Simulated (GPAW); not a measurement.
System: Co, space group P6_3/mmc (No. 194).

Input of the run:
```
from ase import Atoms
from ase.eos import EquationOfState
from ase.io import Trajectory
from ase.units import GPa
from gpaw import GPAW, PW

atoms = Atoms(['Co', 'Co', 'Co', 'Co'],
              cell=[[2.4705617809, 0.0, 0.0],
                    [-1.2352808905, 2.1395692639, 0.0],
                    [0.0, 0.0, 8.0882338]],
              scaled_positions=[[0.6666666667, 0.3333333333, 0.75],
                                [0.0, 0.0, 0.5],
                                [0.3333333333, 0.6666666667, 0.25],
                                [0.0, 0.0, 0.0]],
              pbc=True)
atoms.set_initial_magnetic_moments([2.0, 2.0, 2.0, 2.0])

traj = Trajectory('eos.traj', 'w')
volumes, energies = [], []
for x in [0.94, 0.96, 0.98, 1.0, 1.02, 1.04, 1.06]:
    a = atoms.copy()
    a.set_cell(atoms.cell * x**(1 / 3), scale_atoms=True)
    calc = GPAW(mode=PW(600),
                xc='LDA',
                kpts={'size': (8, 8, 3), 'gamma': True},
                occupations={'name': 'fermi-dirac', 'width': 0.05},
                nbands=37,
                convergence={'density': 1e-05, 'energy': 1e-05},
                maxiter=150,
                txt=f'eos-{x:.2f}.txt')
    a.calc = calc
    energies.append(a.get_potential_energy(force_consistent=True))
    volumes.append(a.get_volume())
    p = -a.get_stress()[:3].mean() / GPa
    calc.write(f'eos-{x:.2f}.gpw')
    traj.write(a)
    print(f'{x:.2f} {volumes[-1]:10.4f} A^3 {energies[-1]:14.6f} eV {p:9.3f} GPa', flush=True)

v0, e0, B = EquationOfState(volumes, energies, eos='birchmurnaghan').fit()
print(f'V0 = {v0:.4f} A^3, E0 = {e0:.6f} eV, B0 = {B / GPa:.2f} GPa')
```

Run as:
```bash
OMP_NUM_THREADS=1 python run.py
```

Method: PAW DFT in plane waves, on a grid or in atomic orbitals, collinear spins; energies at scaled volumes of the given cell, shape and fractions fixed, counted from the fit's minimum, third-order Birch-Murnaghan fit (GPAW 26.7.0). Level: LDA, collinear spin.

```csv
setting,value
k mesh,8×8×3
occupations,Fermi–Dirac
smearing width,0.05 eV
potentials,GPAW PAW data sets (gpaw data 1.2.1)
wave cutoff,600 eV
program settings,basis pw
```

Describe the result: the energy against volume. The volume takes the values 10.05, 10.26, 10.47, 10.69, 10.90, 11.12, 11.33 Å³/atom.

A third-order Birch–Murnaghan fit gives V0 = 10.18 Å³/atom, B0 = 282 GPa and B′ = 4.9. The energy is 1.53 meV/atom at volume 10.05 Å³/atom and 92.73 meV/atom at 11.33 Å³/atom; the lowest computed point is at volume 10.26 Å³/atom (0.58 meV/atom), and no other minimum shows.

| volume (Å³/atom) | energy (meV/atom) |
| --- | --- |
| 10.05 | 1.53 |
| 10.26 | 0.58 |
| 10.47 | 7.21 |
| 10.69 | 20.33 |
| 10.90 | 39.50 |
| 11.12 | 63.93 |
| 11.33 | 92.73 |

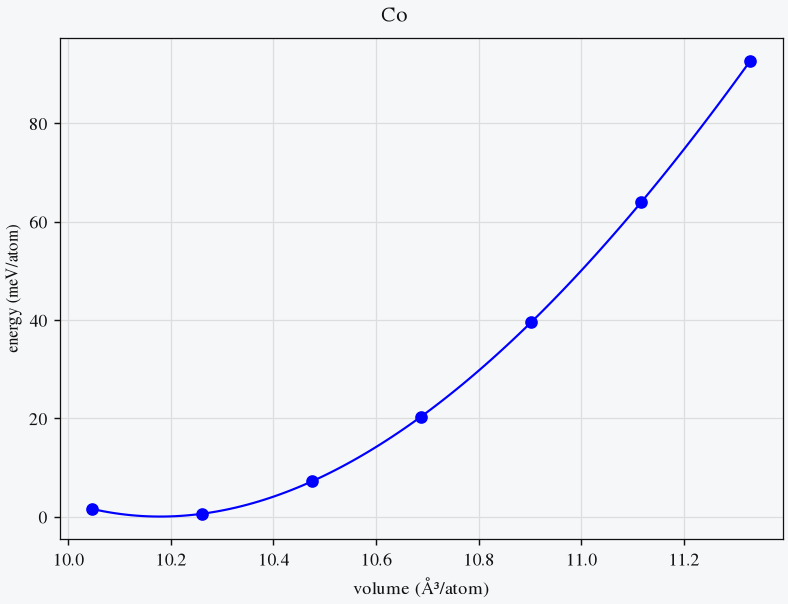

Caveats: coarse k mesh; shape and atomic fractions are frozen while scaling, which makes layered, chain and framework solids too stiff.

The LDA equation of state behind this (4 atoms in its input) took 8.1 min on one thread of Arm Neoverse V2. The host was shared with other jobs.
